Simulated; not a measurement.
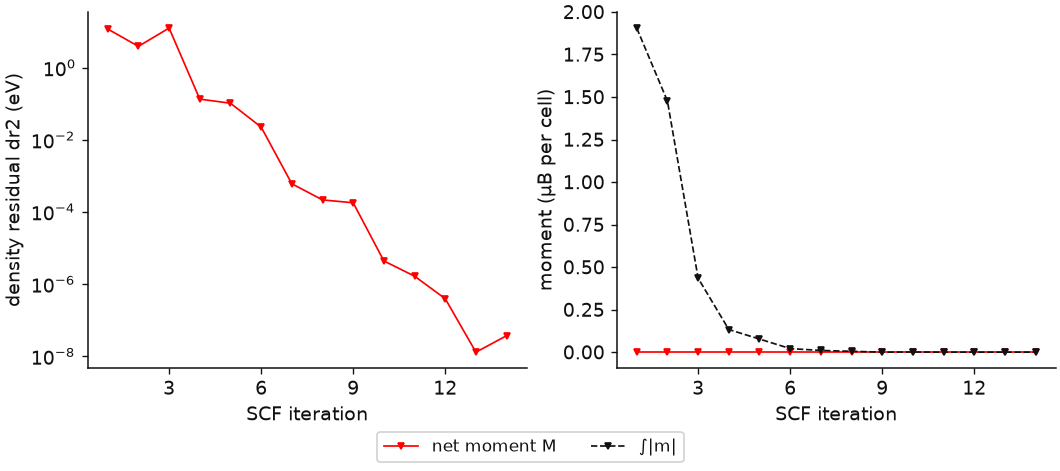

The plot shows the SCF iterations of a calculation: density residual dr2, magnetic moments. dr2 is the charge part; the magnetisation has a residual of its own.

Program: an electronic-structure code.

```
crystal:
  lattice:
    - [4.7893, 0.0, 0.0]
    - [0.0, 5.7775, 0.0]
    - [0.0, 0.0, 3.5795]
  atoms:
    - { symbol: Fe, position: [0.0, 0.0, 0.0], spin: 4.0 }
    - { symbol: Fe, position: [0.5, 0.5, 0.5], spin: -4.0 }
    - { symbol: Se, position: [0.2135, 0.3691, 0.0] }
    - { symbol: Se, position: [0.7865, 0.6309, 0.0] }
    - { symbol: Se, position: [0.7135, 0.1309, 0.5] }
    - { symbol: Se, position: [0.2865, 0.8691, 0.5] }
magnetization:
  spin_polarized: true
hamiltonian:
  xc: pbe
  pseudopotentials: { kind: paw }
basis:
  ecutwfc: 420
kpoints:
  mp_grid: { grid: [4, 4, 6] }
scf:
  occupations: { method: fermi_dirac, width: 0.02 }
  lower_state_search: standard
output:
  forces: true
  stress: true
```

How did this run end?

Answer. Converged, in 14 iterations. The residual falls unevenly and jumps up by a factor of two or more twice on the way down.

What happens to the magnetisation?

Answer. The net moment stays at 0.00 μB per cell. ∫|m| ends at 0.0 μB, so the magnetism dies out.

Timing: the run behind this (6 atoms in its input) took 40 s of wall time on 2 threads (processor not recorded). The program was a development build.
